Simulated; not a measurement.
# Spin waves in NaNiO₂

NaNiO₂ in the monoclinic space group C2/m, with a = 5.330 Å, b = 2.860 Å, c = 5.590 Å and β = 110.5°. Magnons computed with LDA with a Hubbard term in FLEUR, from exchange couplings between the atomic moments.

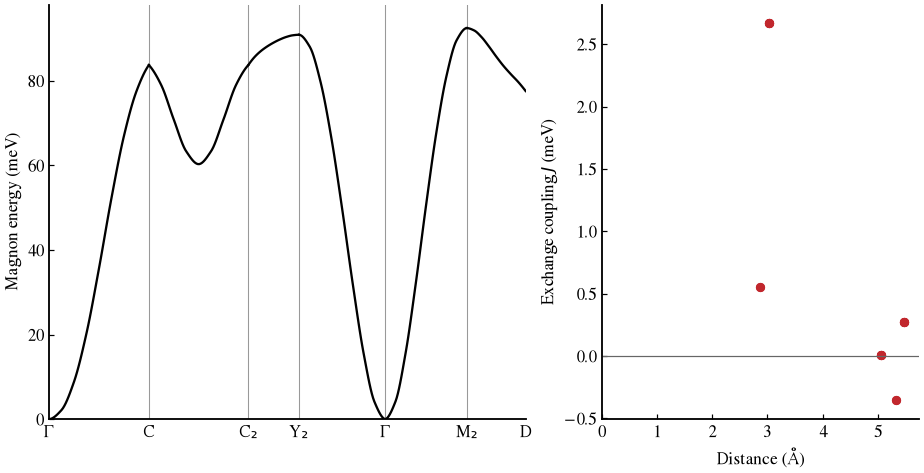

The order computed is ferromagnetic, with moments of 1.03 μB on Ni. The one branch reaches up to 92.5 meV, at M₂. From Γ towards C the lowest branch starts as the square of the wavevector, as it should in a ferromagnet; the stiffness in that direction is about 63 meV Å². The right-hand panel shows the strongest couplings. The largest, 2.7 meV between Ni atoms 3.02 Å apart, favours parallel moments. Energies are minus the sum of J e·e′ over all pairs, each counted twice, with unit vectors e. The calculation is adiabatic: no gap from magnetic anisotropy, and no damping, which in a metal can wash out the upper branches.

Measured cost of this study's runs, whether or not they are used above (FLEUR, NaNiO2, 4 atoms), all on 4 MPI ranks of Arm Neoverse N1, shared host:

| run | level | k-mesh | q-mesh | wall time |
| --- | --- | --- | --- | --- |
| SCF | LDA+U, LAPW, spin-polarised | 8×8×4 | – | 9.8 min |
| force theorem on a stored density | LDA+U, LAPW, spin-orbit | 8×8×4 | – | 87 s |
| force theorem on a stored density | LDA+U, LAPW, spin-orbit | 14×14×7 | – | 7.4 min |
| force theorem on a stored density | LDA+U, LAPW | 8×8×4 | 4×4×2 | 19 min |
| force theorem on a stored density | LDA+U, LAPW | 10×10×6 | – | 34 min |

Each time is that of one step. Some steps read the files of earlier runs, which need not all be listed here.
